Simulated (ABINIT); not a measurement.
# BeS (F-43m): G0W0 in ABINIT against the exchange cutoff

Aim: move the exchange cutoff of a G0W0 run on BeS (F-43m) over a wide range.

Method: PBE and many-body steps on it, plane waves, in ABINIT 10.8.3.

The database entry behind the starting cell differs from later determinations by our own check (0.1 to 0.3 % short, probably kX units), so it need not match the best structure at ambient conditions.

## (1) The starting structure

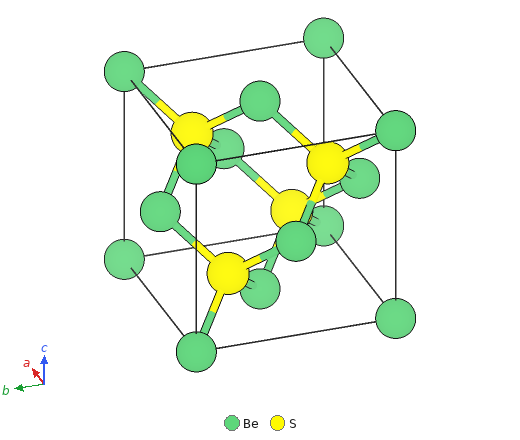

Start, viewed from a free direction; beryllium green, sulfur yellow. This picture shows the conventional cell, with its axes. Bonds to atoms that aren't drawn are left out. Some periodic images of atoms are drawn too.

The cell and positions come from the Crystallography Open Database and are kept as given unless a step says otherwise.

## (2) Screening, 4×4×4 mesh, 26 bands, screening to 130.6 eV

This step: ABINIT 10.8.3; RPA screening on PBE, plane waves, norm-conserving pseudopotentials.

The RPA dielectric matrix is built and inverted for each q.

run.abi reads:

```
acell 3*1.0 Angstrom
rprim 
  0.000000000000 2.425000000000 2.425000000000
  2.425000000000 -0.000000000000 2.425000000000
  2.425000000000 2.425000000000 -0.000000000000
ntypat 2
znucl 4 16
natom 2
typat 1 2
xred 
  0.000000000000 0.000000000000 0.000000000000
  0.250000000000 0.250000000000 0.250000000000
pp_dirpath "pseudos"
pseudos "Be.upf, S.upf"
ecut 38
ngkpt 4 4 4
nshiftk 1
shiftk 0 0 0
kptopt 1
chksymbreak 0
istwfk *1
occopt 1
irdwfk 1
optdriver 3
nband 26
ecuteps 4.8
inclvkb 2
awtr 1
symchi 1
indata_prefix "in"
outdata_prefix "out"
tmpdata_prefix "tmp"
```

Started as:

```console
$ OMP_NUM_THREADS=1 mpirun -n 4 abinit run.abi > log
```

Output:

```text
.Version 10.8.3 of ABINIT. v10.8.2 released Aug 2026.

 Symmetries : space group F-4 3 m (#216); Bravais cF (face-center cubic)
[... echo of the input left out ...]
== DATASET  1 ==================================================================
-   mpi_nproc: 4, omp_nthreads: 1 (-1 if OMP is not activated)

--- !DatasetInfo
iteration_state: {dtset: 1, }
dimensions: {natom: 2, nkpt: 8, mband: 26, nsppol: 1, nspinor: 1, nspden: 1, mpw: 2180, }
cutoff_energies: {ecut:  38.0, pawecutdg:  -1.0, }
electrons: {nelect:   1.00000000E+01, charge:   0.00000000E+00, occopt:   1.00000000E+00, tsmear:   1.00000000E-02, }

 SCREENING: Calculation of the susceptibility and dielectric matrices

 Based on a program developped by R.W. Godby, V. Olevano, G. Onida, and L. Reining.
 Incorporated in ABINIT by V. Olevano, G.-M. Rignanese, and M. Torrent.
.Using double precision arithmetic ; gwpc =  8

[... cell and pseudopotentials left out ...]
--------------------------------------------------------------------------------

 ==== K-mesh for the wavefunctions ====
 Number of points in the irreducible wedge :     8
[... list of points left out ...]
 Together with 24 symmetry operations and time-reversal symmetry
 yields    64 points in the full Brillouin Zone.

 ==== Q-mesh for the screening function ====
 Number of points in the irreducible wedge :     8
[... list of points left out ...]
 Together with 24 symmetry operations and time-reversal symmetry
 yields    64 points in the full Brillouin Zone.

 setmesh: FFT mesh size selected  =    25x   25x   25
          total number of points  =        15625

 vcoul_init : cutoff-mode = AUXILIARY_FUNCTION
 q-points for optical limit:   1
     1)      0.000010    0.000020    0.000030

- screening: taking advantage of time-reversal symmetry
- Maximum band index for partially occupied states nbvw = 5
- Remaining bands to be divided among processors   nbcw = 21
- Number of bands treated by each node ~5

 Number of electrons calculated from density =   10.0000; Expected =   10.0000
 average of density, n =  0.051956
 r_s =    1.6625
 omega_plasma =   21.9874 [eV]

 calculating chi0 at frequencies [eV] :
  1    0.000000E+00    0.000000E+00
  2    0.000000E+00    2.198744E+01

--------------------------------------------------------------------------------
  q-point number  1        q = ( 0.000000, 0.000000, 0.000000) [r.l.u.]
--------------------------------------------------------------------------------
[... chi0 elements left out ...]
 For q-point:  0.000010 0.000020 0.000030
  dielectric constant =   5.7326
  dielectric constant without local fields =   6.6407

  Average fulfillment of the sum rule on Im[epsilon] for q-point    1 :     47.34  [%]
[... wings left out ...]
  q-point number  2        q = ( 0.250000, 0.000000, 0.000000) [r.l.u.]
--------------------------------------------------------------------------------
[... chi0 elements left out ...]
  Average fulfillment of the sum rule on Im[epsilon] for q-point    2 :     68.97  [%]

 [... 6 further q-points ...]
```

Run time: 3.2 s. Hardware: 4 MPI ranks of Arm Neoverse V1, shared host; peak memory 0.36 GiB.

This step gave:

| Property | Result |
| --- | --- |
| ε∞ with local fields, on this mesh, along the program's q direction | 5.733 |
| the same without local fields | 6.641 |
| plasma frequency | 21.99 eV |
| plane waves in the screening matrix | 113 |

Local fields lower ε∞ by 14 %. On a Γ-centred mesh this coarse the value itself is usually too large, while a short band sum pulls it down.

## (3) 3.8 Ha

This step: G0W0 on PBE, plane waves, norm-conserving pseudopotentials.

Changes to run.abi since step 2:

```diff
@@ -23,8 +23,17 @@
 irdwfk 1
-optdriver 3
+optdriver 4
 nband 26
+gwcalctyp 0
+ecutsigx 3.8
+symsigma 1
+nkptgw 2
+kptgw 
+  0.0000000000 0.0000000000 0.0000000000
+  0.5000000000 0.5000000000 0.0000000000
+bdgw 
+  3 8
+  4 7
 ecuteps 4.8
-inclvkb 2
-awtr 1
-symchi 1
+irdscr 1
+ppmodel 1
 indata_prefix "in"
```

Output:

```text
.Version 10.8.3 of ABINIT. v10.8.2 released Aug 2026.

 Symmetries : space group F-4 3 m (#216); Bravais cF (face-center cubic)
[... echo of the input left out ...]
== DATASET  1 ==================================================================
-   mpi_nproc: 4, omp_nthreads: 1 (-1 if OMP is not activated)

--- !DatasetInfo
iteration_state: {dtset: 1, }
dimensions: {natom: 2, nkpt: 8, mband: 26, nsppol: 1, nspinor: 1, nspden: 1, mpw: 2180, }
cutoff_energies: {ecut:  38.0, pawecutdg:  -1.0, }
electrons: {nelect:   1.00000000E+01, charge:   0.00000000E+00, occopt:   1.00000000E+00, tsmear:   1.00000000E-02, }

 SIGMA: Calculation of the GW corrections

 Based on a program developped by R.W. Godby, V. Olevano, G. Onida, and L. Reining.
 Incorporated in ABINIT by V. Olevano, G.-M. Rignanese, and M. Torrent.
.Using double precision arithmetic ; gwpc =  8

[... cell and pseudopotentials left out ...]
--------------------------------------------------------------------------------

 ==== K-mesh for the wavefunctions ====
 Number of points in the irreducible wedge :     8
[... list of points left out ...]
 Together with 24 symmetry operations and time-reversal symmetry
 yields    64 points in the full Brillouin Zone.

 ==== Q-mesh for screening function ====
 Number of points in the irreducible wedge :     8
[... list of points left out ...]
 Together with 24 symmetry operations and time-reversal symmetry
 yields    64 points in the full Brillouin Zone.

 vcoul_init : cutoff-mode = AUXILIARY_FUNCTION
 q-points for optical limit:   1
     1)      0.000010    0.000020    0.000030
 setmesh: FFT mesh size selected  =    24x   24x   24
          total number of points  =        13824

 Number of electrons calculated from density =   10.0000; Expected =   10.0000
 average of density, n =  0.051956
 r_s =    1.6625
 omega_plasma =   21.9874 [eV]

 === KS Band Gaps ===
  >>>> For spin  1
   Minimum direct gap =   5.6639 [eV], located at k-point      :   0.0000  0.0000  0.0000
   Fundamental gap    =   3.1135 [eV], Top of valence bands at :   0.0000  0.0000  0.0000
                                       Bottom of conduction at :   0.5000  0.5000  0.0000
 SIGMA fundamental parameters:
 PLASMON POLE MODEL  1
 number of plane-waves for SigmaX                   65
 number of plane-waves for SigmaC and W             65
 number of plane-waves for wavefunctions          2109
 number of bands                                    26
 number of independent spin polarizations            1
 number of spinorial components                      1
 number of k-points in IBZ                           8
 number of q-points in IBZ                           8
 number of symmetry operations                      24
 number of k-points in BZ                           64
 number of q-points in BZ                           64
 number of frequencies for dSigma/dE                 9
 frequency step for dSigma/dE [eV]                0.25
 number of omega for Sigma on real axis              0
 max omega for Sigma on real axis  [eV]           0.00
 zcut for avoiding poles [eV]                     0.10

 EPSILON^-1 parameters (SCR file):
 dimension of the eps^-1 matrix on file            113
 dimension of the eps^-1 matrix used                65
 number of plane-waves for wavefunctions          2109
 number of bands                                    26
 number of q-points in IBZ                           8
 number of frequencies                               2
 number of real frequencies                          1
 number of imag frequencies                          1

 matrix elements of self-energy operator (all in [eV])

 Perturbative Calculation

--- !SelfEnergy_ee
iteration_state: {dtset: 1, }
kpoint     : [   0.000,    0.000,    0.000, ]
spin       : 1
KS_gap     :    5.664
QP_gap     :    7.545
Delta_QP_KS:    1.881
data: !SigmaeeData |
     Band     E0 <VxcDFT>   SigX SigC(E0)      Z dSigC/dE  Sig(E)    E-E0       E
        3   3.822 -13.734 -16.467   2.289   0.800  -0.250 -14.089  -0.355   3.467
        4   3.822 -13.734 -16.467   2.289   0.800  -0.250 -14.089  -0.355   3.467
        5   3.822 -13.734 -16.467   2.289   0.800  -0.250 -14.089  -0.355   3.467
        6   9.486 -11.063  -5.448  -3.746   0.816  -0.225  -9.537   1.526  11.012
        7   9.486 -11.063  -5.448  -3.746   0.816  -0.225  -9.537   1.526  11.012
        8   9.486 -11.063  -5.448  -3.746   0.816  -0.225  -9.537   1.526  11.012

--- !SelfEnergy_ee
iteration_state: {dtset: 1, }
kpoint     : [   0.500,    0.500,    0.000, ]
spin       : 1
KS_gap     :    5.752
QP_gap     :    7.195
Delta_QP_KS:    1.443
data: !SigmaeeData |
     Band     E0 <VxcDFT>   SigX SigC(E0)      Z dSigC/dE  Sig(E)    E-E0       E
        4   1.183 -12.598 -16.238   2.866   0.790  -0.265 -13.210  -0.612   0.571
        5   1.183 -12.598 -16.238   2.866   0.790  -0.265 -13.210  -0.612   0.571
        6   6.935  -9.342  -4.902  -3.436   0.828  -0.207  -8.510   0.831   7.767
        7   8.740 -10.497  -5.280  -3.555   0.822  -0.216  -9.130   1.367  10.107

== END DATASET(S) ==============================================================
================================================================================

 -outvars: echo values of variables after computation  --------
           etotal      0.0000000000E+00
            nband          26
             nkpt           8
          spgroup         216
 [... the other variables as echoed above ...]

 Calculation completed.
```

Run time: 2.2 s. Hardware: 4 MPI ranks; peak memory 0.09 GiB; 8.3 s of CPU time.

This step gave:

```
G0W0 gap on the points computed              : 4.300 eV
starting gap on the mesh                     : 3.113 eV
k of the valence top                         : 0, 0, 0
k of the conduction bottom                   : 0.5, 0.5, 0
Z at the valence top                         : 0.8
Z at the conduction bottom                   : 0.828
least direct G0W0 gap on the computed points : 7.196 eV
```

## (4) 7.6 Ha

Changes to run.abi since step 3:

```diff
@@ -26,3 +26,3 @@
 gwcalctyp 0
-ecutsigx 3.8
+ecutsigx 7.6
 symsigma 1
```

Output:

```text
.Version 10.8.3 of ABINIT. v10.8.2 released Aug 2026.

 Symmetries : space group F-4 3 m (#216); Bravais cF (face-center cubic)
[... echo of the input left out ...]
== DATASET  1 ==================================================================
-   mpi_nproc: 4, omp_nthreads: 1 (-1 if OMP is not activated)

--- !DatasetInfo
iteration_state: {dtset: 1, }
dimensions: {natom: 2, nkpt: 8, mband: 26, nsppol: 1, nspinor: 1, nspden: 1, mpw: 2180, }
cutoff_energies: {ecut:  38.0, pawecutdg:  -1.0, }
electrons: {nelect:   1.00000000E+01, charge:   0.00000000E+00, occopt:   1.00000000E+00, tsmear:   1.00000000E-02, }

 SIGMA: Calculation of the GW corrections

 Based on a program developped by R.W. Godby, V. Olevano, G. Onida, and L. Reining.
 Incorporated in ABINIT by V. Olevano, G.-M. Rignanese, and M. Torrent.
.Using double precision arithmetic ; gwpc =  8

[... cell and pseudopotentials left out ...]
--------------------------------------------------------------------------------

 ==== K-mesh for the wavefunctions ====
 Number of points in the irreducible wedge :     8
[... list of points left out ...]
 Together with 24 symmetry operations and time-reversal symmetry
 yields    64 points in the full Brillouin Zone.

 ==== Q-mesh for screening function ====
 Number of points in the irreducible wedge :     8
[... list of points left out ...]
 Together with 24 symmetry operations and time-reversal symmetry
 yields    64 points in the full Brillouin Zone.

 vcoul_init : cutoff-mode = AUXILIARY_FUNCTION
 q-points for optical limit:   1
     1)      0.000010    0.000020    0.000030
 setmesh: FFT mesh size selected  =    25x   25x   25
          total number of points  =        15625

 Number of electrons calculated from density =   10.0000; Expected =   10.0000
[...]
number of omega for Sigma on real axis              0
 max omega for Sigma on real axis  [eV]           0.00
 zcut for avoiding poles [eV]                     0.10

 EPSILON^-1 parameters (SCR file):
 dimension of the eps^-1 matrix on file            113
 dimension of the eps^-1 matrix used               113
 number of plane-waves for wavefunctions          2109
 number of bands                                    26
 number of q-points in IBZ                           8
 number of frequencies                               2
 number of real frequencies                          1
 number of imag frequencies                          1

 matrix elements of self-energy operator (all in [eV])

 Perturbative Calculation

--- !SelfEnergy_ee
iteration_state: {dtset: 1, }
kpoint     : [   0.000,    0.000,    0.000, ]
spin       : 1
KS_gap     :    5.664
QP_gap     :    7.561
Delta_QP_KS:    1.897
data: !SigmaeeData |
     Band     E0 <VxcDFT>   SigX SigC(E0)      Z dSigC/dE  Sig(E)    E-E0       E
        3   3.822 -13.734 -16.670   2.264   0.798  -0.253 -14.270  -0.537   3.285
        4   3.822 -13.734 -16.670   2.264   0.798  -0.253 -14.270  -0.537   3.285
        5   3.822 -13.734 -16.670   2.264   0.798  -0.253 -14.270  -0.537   3.285
[...]
--- !SelfEnergy_ee
iteration_state: {dtset: 1, }
kpoint     : [   0.500,    0.500,    0.000, ]
spin       : 1
KS_gap     :    5.752
QP_gap     :    7.253
Delta_QP_KS:    1.501
data: !SigmaeeData |
     Band     E0 <VxcDFT>   SigX SigC(E0)      Z dSigC/dE  Sig(E)    E-E0       E
[...]
6   6.935  -9.342  -4.992  -3.438   0.828  -0.208  -8.587   0.755   7.690
        7   8.740 -10.497  -5.480  -3.552   0.822  -0.217  -9.293   1.204   9.944

== END DATASET(S) ==============================================================
================================================================================

 -outvars: echo values of variables after computation  --------
           etotal      0.0000000000E+00
            nband          26
             nkpt           8
          spgroup         216
 [... the other variables as echoed above ...]

 Calculation completed.
```

Elapsed: 2.4 s, on 4 MPI ranks; peak memory 0.1 GiB.

This step gave:

| Quantity | Value |
| --- | --- |
| G0W0 gap on the points computed | 4.405 eV |
| starting gap on the mesh | 3.113 eV |
| k of the valence top | 0, 0, 0 |
| k of the conduction bottom | 0.5, 0.5, 0 |
| Z at the valence top | 0.798 |
| Z at the conduction bottom | 0.828 |
| least direct G0W0 gap on the computed points | 7.253 eV |

[end of part 1 of 2]

[Paths, hosts, dates, memory and timing lines, banners, echoed tables and standing remarks are left out of the program output.]

[Logs are printed without paths, hosts, clocks, repeated set-up lines and the standing remarks that a program may print on its own settings, such as how far it seeks lower states.]

[Runs of the session that timed out or met a known fault of the program may be left out.]

[Hosts, paths, dates, database ids (printed as entryN), source tags and the programs' standing remarks are cut or masked in the printed files.]

[G0W0 gaps are taken among the corrected bands and points alone; a level outside them can change the order at an edge.]

[Where the unnamed code stands beside ABINIT at settings called matched, ABINIT's density can come from a denser mesh and the files from another edition; pairs whose starting gaps differed by over 0.03 eV were left out, so agreement reads better than it is.]
